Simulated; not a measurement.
Geometry relaxation of Mn3Sn (part 1 of 2)

System: Mn3Sn (P6₃/mmc, 8 atoms in the cell).
Method: DFT LDA, scalar-relativistic, plane waves, PAW, spin-polarised.

The structure derives from an entry of the Crystallography Open Database. Figures and captions count atoms from 1; the log counts them from 0 in places.

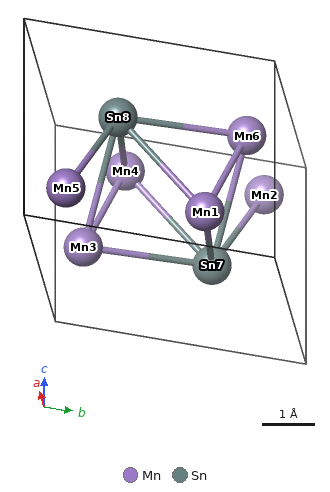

The structure as given in the input (ball-and-stick view of the cell of the calculation, seen at an oblique angle; atoms are numbered from 1 in the order of the input).

Results in brief:

```csv
quantity,value
outcome,converged
space group (tolerance 0.01 Å),P6₃/mmc (194)
electrons treated,118
free energy,−34805.3577 eV
Fermi energy,18.734 eV
gap on the k-point mesh,none (metallic)
net moment of the cell,8.24 μB
integrated absolute moment,8.51 μB
pressure,−0.02 GPa
final volume,101.99 Å³
largest force (length of the vector) at the end,0.001 eV/Å
final cell,"a = 5.320 Å, b = 5.320 Å, c = 4.162 Å, α = 90.00°, β = 90.00°, γ = 120.00°"
hardware,"4 threads of Arm Neoverse V1, 24 GiB of memory available, shared host"
wall time,41 s (CPU time 2.6 min)
peak memory,0.92 GiB
```

Remarks:

The electronic state found may not be the lowest one. The program warns: another magnetic order may lie lower.

Input file:
```yaml
crystal:
  lattice:
    - [5.3195791354, 0.0, 0.0]
    - [-2.6597895677, 4.6068906687, 0.0]
    - [0.0, 0.0, 4.1615736176]
  atoms:
    - { symbol: Mn, position: [0.8514843099, 0.7029686197, 0.25], spin: 1.44 }
    - { symbol: Mn, position: [0.1485156901, 0.8514843099, 0.75], spin: 1.44 }
    - { symbol: Mn, position: [0.2970313803, 0.1485156901, 0.25], spin: 1.44 }
    - { symbol: Mn, position: [0.1485156901, 0.2970313803, 0.75], spin: 1.44 }
    - { symbol: Mn, position: [0.8514843099, 0.1485156901, 0.25], spin: 1.44 }
    - { symbol: Mn, position: [0.7029686197, 0.8514843099, 0.75], spin: 1.44 }
    - { symbol: Sn, position: [0.3333333333, 0.6666666667, 0.25] }
    - { symbol: Sn, position: [0.6666666667, 0.3333333333, 0.75] }
basis:
  ecutwfc: 420
  ecutrho_ratio: 4
kpoints:
  mp_grid: { grid: [8, 8, 8] }
hamiltonian:
  xc: lda
scf:
  occupations: { method: gaussian, width: 0.05 }
output:
  forces: true
  stress: true
  eigenvalues: true
  populations: true
magnetization:
  spin_polarized: true
relax:
  f_tol: 0.01
  max_steps: 30
  cell: { stress_tol: 0.04 }
```

Run as:
```bash
dft run input.yaml --threads 4 --pin off --max-ram 10240MiB --backend cpu --events-out ev --progress --plain --runs-dir out
```

Log:
```
Engine: dft, aarch64-unknown-linux-gnu
Pseudopotentials: kind: paw
Pseudopotential: Mn, paw, valence charge 15, recommended cutoff 420 eV (normal), Mn.paw
Pseudopotential: Sn, paw, valence charge 14, recommended cutoff 420 eV (normal), Sn.paw
Functional definition: SPW92
  exchange = slater_x
  correlation = pw_c
Crystal: 8 atoms, lattice volume = 101.987 Å³
Basis set: ecut = 420 eV, 1999 PW (Γ)
Bands: 76, of which v1, the nominal top of the filled ones, is band 59 counted from 1 (58 counted from 0)
Symmetry: 24 space group operations
Space group: P63/mmc (ITA 194), of the structure as read, at distance tolerance 4.7e-5 Å
Magnetic group: BNS 194.263 (UNI 1493), of the structure as read, at distance tolerance 4.7e-5 Å
k-points: 50 of 512
Non-local potential: Mn, projectors of the file, l = 0: 3, l = 1: 2, l = 2: 3, l = 3: 1
Non-local potential: Sn, projectors of the file, l = 0: 2, l = 1: 2, l = 2: 2, l = 3: 2
PAW form: soft (Blöchl's): semilocal exchange-correlation on the pseudo side does not see the compensation charge
PAW frozen core: Mn, regenerated for the run's functional, and the local potential with it (the file was generated under x = pbe(κ = 0.804, μ = 0.2195149727645171), c = pbe(β = 0.06672455060314922))
PAW frozen core: Sn, regenerated for the run's functional, and the local potential with it (the file was generated under x = pbe(κ = 0.804, μ = 0.2195149727645171), c = pbe(β = 0.06672455060314922))
PAW one-centre angular grid: Mn, 590 points (default); XC on 64 Gauss nodes
PAW one-centre angular grid: Sn, 590 points (default); XC on 64 Gauss nodes
Initial density: superposition of atomic densities (chi_scale 0.1, normalization cell)
Starting moments: Σ|m| = 8.64 μB on 6 of 8 sites
Initial wavefunctions: pseudopotential atomic-orbital guess
Functional: x = slater, c = lda
SCF iter   1: F=—  HF=-34802.248782 eV  |F-HF|=—  |Δ(HF+E_count)|=         —  Δρ=5.40e-2 (↑4.93e-2 ↓5.40e-2)  dr2=9.42e0  dr2_m=3.79e-1  M=7.935 μB ∫|m|=8.069 μB  β_m=0.30  ethr=3.10e-3  ⟨swp⟩=6.0  Hψ=26106  notcnv=0  defer=10
Mixer restart at iter 1: flushing history
preconditioner: auto → Kerker (q_TF=auto, 2.795 Å⁻¹)  [metal: Δε(μ)=0.001 eV  Ē_g=10.675 eV  σ=0.050 eV  W_gap=0.01  n_scr=32 (ndim 8)  ℏωp=30.8 eV  f_vac=0.000  D(μ)=14.86/eV (n_scr^D=240)]
spin=Collinear: Kerker preconditioning applied to the charge; magnetization (m = ρ↑ − ρ↓) channel mixes plain (no charge-response kernel on spin).
SCF iter   2: F=—  HF=-34800.434572 eV  |F-HF|=—  |Δ(HF+E_count)|=    1.81e0  Δρ=3.09e-2 (↑2.09e-2 ↓3.09e-2)  dr2=4.62e0  dr2_m=2.32e-1  M=8.164 μB ∫|m|=8.325 μB  β_m=0.41  ethr=3.10e-3  ⟨swp⟩=2.2  Hψ=11840  notcnv=0  defer=665
SCF iter   3: F=—  HF=-34803.672406 eV  |F-HF|=—  |Δ(HF+E_count)|=    3.24e0  Δρ=1.81e-2 (↑1.81e-2 ↓1.65e-2)  dr2=3.13e0  dr2_m=7.67e-2  M=8.259 μB ∫|m|=8.461 μB  β_m=0.71  ethr=3.10e-3  ⟨swp⟩=2.0  Hψ=9317  notcnv=0  defer=665
SCF iter   4: F=—  HF=-34805.481468 eV  |F-HF|=—  |Δ(HF+E_count)|=    1.81e0  Δρ=1.09e-2 (↑1.09e-2 ↓7.57e-3)  dr2=8.11e-1  dr2_m=8.37e-3  M=8.250 μB ∫|m|=8.507 μB  β_m=0.74  ethr=2.65e-3  ⟨swp⟩=2.3  Hψ=11262  notcnv=0  defer=643
SCF iter   5: F=—  HF=-34805.320665 eV  |F-HF|=—  |Δ(HF+E_count)|=   1.61e-1  Δρ=7.36e-3 (↑7.36e-3 ↓5.15e-3)  dr2=9.89e-2  dr2_m=1.99e-3  M=8.196 μB ∫|m|=8.462 μB  β_m=0.87  ethr=6.87e-4  ⟨swp⟩=3.0  Hψ=12297  notcnv=0  defer=641
SCF iter   6: F=—  HF=-34805.359838 eV  |F-HF|=—  |Δ(HF+E_count)|=         —  Δρ=4.34e-3 (↑4.34e-3 ↓2.39e-3)  dr2=3.32e-2  dr2_m=1.05e-3  M=8.198 μB ∫|m|=8.460 μB  β_m=0.87  ethr=8.38e-5  ⟨swp⟩=2.3  Hψ=10703  notcnv=0  defer=633
Mixer restart at iter 6: flushing history
SCF iter   7: F=—  HF=-34805.365740 eV  |F-HF|=—  |Δ(HF+E_count)|=   5.90e-3  Δρ=3.78e-3 (↑3.78e-3 ↓1.26e-3)  dr2=1.28e-2  dr2_m=1.86e-3  M=8.269 μB ∫|m|=8.536 μB  β_m=0.68  ethr=2.82e-5  ⟨swp⟩=2.2  Hψ=14006  notcnv=0  defer=633
SCF iter   8: F=—  HF=-34805.357891 eV  |F-HF|=—  |Δ(HF+E_count)|=   7.85e-3  Δρ=4.41e-4 (↑4.41e-4 ↓2.86e-4)  dr2=1.91e-4  dr2_m=5.21e-5  M=8.239 μB ∫|m|=8.504 μB  β_m=0.82  ethr=1.09e-5  ⟨swp⟩=2.0  Hψ=13424  notcnv=0  defer=633
SCF iter   9: F=—  HF=-34805.357768 eV  |F-HF|=—  |Δ(HF+E_count)|=   1.23e-4  Δρ=3.26e-4 (↑3.26e-4 ↓1.27e-4)  dr2=8.65e-5  dr2_m=1.43e-5  M=8.240 μB ∫|m|=8.505 μB  β_m=0.91  ethr=1.62e-7  ⟨swp⟩=2.0  Hψ=11213  notcnv=0  defer=633
SCF iter  10: F=—  HF=-34805.357745 eV  |F-HF|=—  |Δ(HF+E_count)|=   2.31e-5  Δρ=1.17e-4 (↑1.17e-4 ↓5.20e-5)  dr2=1.57e-5  dr2_m=1.27e-6  M=8.239 μB ∫|m|=8.504 μB  β_m=0.92  ethr=7.33e-8  ⟨swp⟩=2.0  Hψ=11114  notcnv=0  defer=633
SCF iter  11: F=—  HF=-34805.357740 eV  |F-HF|=—  |Δ(HF+E_count)|=   4.19e-6  Δρ=1.35e-5 (↑1.35e-5 ↓6.40e-6)  dr2=4.52e-7  dr2_m=1.63e-8  M=8.238 μB ∫|m|=8.503 μB  β_m=0.96  ethr=1.33e-8  ⟨swp⟩=2.6  Hψ=13493  notcnv=0  defer=633
SCF iter  12: F=—  HF=-34805.357740 eV  |F-HF|=—  |Δ(HF+E_count)|=   7.99e-8  Δρ=1.60e-6 (↑1.60e-6 ↓9.27e-7)  dr2=5.72e-9  dr2_m=3.14e-10  M=8.238 μB ∫|m|=8.503 μB  β_m=0.96  ethr=3.83e-10  ⟨swp⟩=2.0  Hψ=10534  notcnv=0  defer=633
SCF iter  13: F=-34805.357740 eV  HF=-34805.357740 eV  |F-HF|=4.15e-10  |Δ(HF+E_count)|=  4.95e-10  Δρ=7.08e-7 (↑7.08e-7 ↓3.23e-7)  dr2=6.13e-10  dr2_m=4.96e-11  M=8.238 μB ∫|m|=8.503 μB  ethr=4.85e-12  ⟨swp⟩=8.2  Hψ=29587  notcnv=0
SCF 1 converged in 13 iterations: F = -34805.357740 eV  dr2 = 6.13e-10
  greatest PAW one-centre occupation: 1.001 electrons in one spin orbital (limit 2), on the Mn atom at site 5 (counted from 0), in its partial waves of l = 1
relax step   1: F+E_penalty+E_count = -34805.35774028 eV  Δ(F+E_penalty+E_count) = +0.000e0 eV  max|allowed force component| = 7.994e-4 eV/Å  Δτ_max = 0.0000 Å  P = -0.024 GPa  Ω = 101.987 Å³  (13 SCF iters, dr2 threshold 1.00e-7 eV, accepted)
Initial density: handed on by an earlier stage of this run
Starting moments: Σ|m| = 8.64 μB on 6 of 8 sites; this step starts from the density that it was given
Initial wavefunctions: pseudopotential atomic-orbital guess (no wavefunctions were taken with the density)
iter 1 solved again at ethr=7.61e-8 eV; its pass at ethr=3.10e-3 eV (dr2=8.99e-5 eV) is discarded
SCF iter   1: F=—  HF=-34805.357736 eV  |F-HF|=—  |Δ(HF+E_count)|=         —  Δρ=9.71e-7 (↑9.71e-7 ↓3.10e-7)  dr2=7.37e-10  dr2_m=2.55e-10  M=8.238 μB ∫|m|=8.503 μB  β_m=0.65  ethr=7.61e-8  ⟨swp⟩=3.8  Hψ=48485  notcnv=0
eigensolver tolerance schedule: the retry pair's looser diagonalisation over-reported the residual by 121915.59 of it (diagonalisation noise at an unbounded share of the residual, at the tolerance the schedule requests for it); recorded, not acted on — ethr = c·dr2/N_el stays at c = 1.0e-1
preconditioner: auto → Kerker (q_TF=auto, 2.290 Å⁻¹)  [metal: Δε(μ)=0.010 eV  Ē_g=10.587 eV  σ=0.050 eV  W_gap=0.11  n_scr=20 (ndim 8)  ℏωp=30.8 eV  f_vac=0.000  D(μ)=13.71/eV (n_scr^D=204)]
spin=Collinear: Kerker preconditioning applied to the charge; magnetization (m = ρ↑ − ρ↓) channel mixes plain (no charge-response kernel on spin).
SCF iter   2: F=—  HF=-34805.357740 eV  |F-HF|=—  |Δ(HF+E_count)|=   3.78e-6  Δρ=2.97e-7 (↑2.97e-7 ↓1.71e-7)  dr2=6.95e-11  dr2_m=2.85e-11  M=8.238 μB ∫|m|=8.503 μB  β_m=0.41  ethr=1.00e-12  ⟨swp⟩=3.9  Hψ=20799  notcnv=0
SCF iter   3: F=—  HF=-34805.357740 eV  |F-HF|=—  |Δ(HF+E_count)|=  7.28e-12  Δρ=1.58e-7 (↑1.58e-7 ↓1.25e-7)  dr2=4.47e-11  dr2_m=7.53e-12  M=8.238 μB ∫|m|=8.503 μB  β_m=0.70  ethr=1.00e-12  ⟨swp⟩=1.0  Hψ=7600  notcnv=0
SCF iter   4: F=—  HF=-34805.357740 eV  |F-HF|=—  |Δ(HF+E_count)|=  6.55e-11  Δρ=7.22e-8 (↑7.22e-8 ↓4.94e-8)  dr2=5.45e-12  dr2_m=1.50e-12  M=8.238 μB ∫|m|=8.503 μB  β_m=0.73  ethr=1.00e-12  ⟨swp⟩=1.0  Hψ=7600  notcnv=0
SCF iter   5: F=-34805.357740 eV  HF=-34805.357740 eV  |F-HF|=2.18e-11  |Δ(HF+E_count)|=  2.91e-11  Δρ=9.12e-8 (↑9.12e-8 ↓6.51e-8)  dr2=2.54e-11  dr2_m=5.75e-13  M=8.238 μB ∫|m|=8.503 μB  ethr=1.00e-12  ⟨swp⟩=3.0  Hψ=23239  notcnv=0
SCF 2 converged in 5 iterations: F = -34805.357740 eV  dr2 = 2.54e-11
  greatest PAW one-centre occupation: 1.001 electrons in one spin orbital (limit 2), on the Mn atom at site 4 (counted from 0), in its partial waves of l = 1
relax step   2: F+E_penalty+E_count = -34805.35774028 eV  Δ(F+E_penalty+E_count) = -2.765e-10 eV  max|allowed force component| = 7.959e-4 eV/Å  Δτ_max = 0.0000 Å  P = -0.024 GPa  Ω = 101.987 Å³  stress off target by 3.28e-2 GPa  SCF on the basis re-selected at this cell (its energy is not comparable with the rows above)  (5 SCF iters)
```

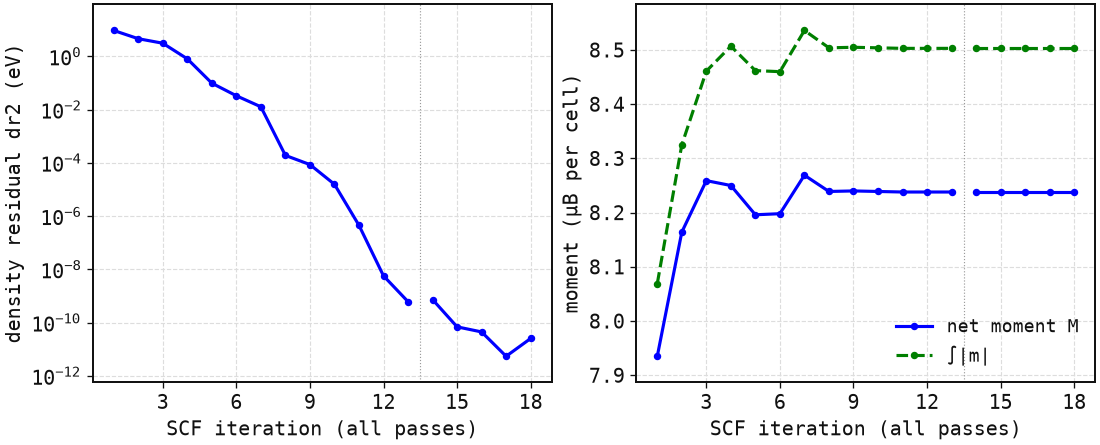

Convergence of the self-consistent field: density residual dr2 and magnetic moment against the SCF iteration. The dotted lines part the SCF passes of the relaxation: geometry steps, rejected trials and re-solves on a re-selected basis. The passes take 13 and 5 iterations. The net moment goes from 7.9 to 8.2 μB per cell.

```
basis re-selected at this cell: Δ(F+E_penalty+E_count) = -2.765e-10 eV, ΔP = -0.000 GPa vs the last step (what re-selecting the basis moved, of the pressure what is left beyond the Pulay correction that the steps carried, after the strain that the cell walked since its last selection, with what the two solves' SCF thresholds leave and, on support functions, any second-order correction that the steps lacked; it is no measure of the basis error at this ecutwfc). This SCF's stress stands 3.28e-2 GPa from its target on what of the cell is left free (relax.cell.stress_tol is 4.00e-2 GPa) and its largest allowed force component is 7.96e-4 eV/Å (relax.f_tol is 1.00e-2 eV/Å): within both
WARN: an SCF from antiferromagnetic starting moments (-1.44, 1.44, -1.44, 1.44, -1.44, 1.44, 0.00, 0.00 Bohr magnetons, atom by atom) was not made, by what the run has read of turns of its moments that order reads lower: the deck asks for what bars it, or types moments that do (magnetization.spin_polarized, in the input reference, names some of the keys), or the run goes by scf.lower_state_search: light, the default, which as a rule tries one only behind a close that has lost an order of both signs, or on which an open d or half-filled 4f shell of a PAW file has lost a moment that was set nearer to Hund's than to what is left; or, under a Hubbard U, one that names an f shell that the input leaves bare beside given moments, or a larger moment for a shell of low spin that is given one. standard, with a start from the atoms, tries one behind each close (in a relaxation, ahead of its steps or at their end). To set out from that order, type those moments (crystal.atoms[].spin; where shells were raised to Hund's moment, beside crystal.symmetry.detect: false) under scf.lower_state_search: light. The bands of the close that named these starting moments, or of the one ahead of a search that led to it (under cold or Methfessel-Paxton smearing those of the Gaussian ahead of it) read a cost of -171.77 meV for the turn to them, carried on from a small turn (-171.77 by the pairs of d shells alone)
SCF converged after 5 iterations
Magnetization: 8.2382 μB (63.1191 up, 54.8809 down)
Absolute magnetization: 8.5062 μB (∫|ρ↑−ρ↓|, with the PAW one-centre terms)
Spin contamination: 0.0689 ħ² per cell (⟨S²⟩ above its minimum at these occupations)
```
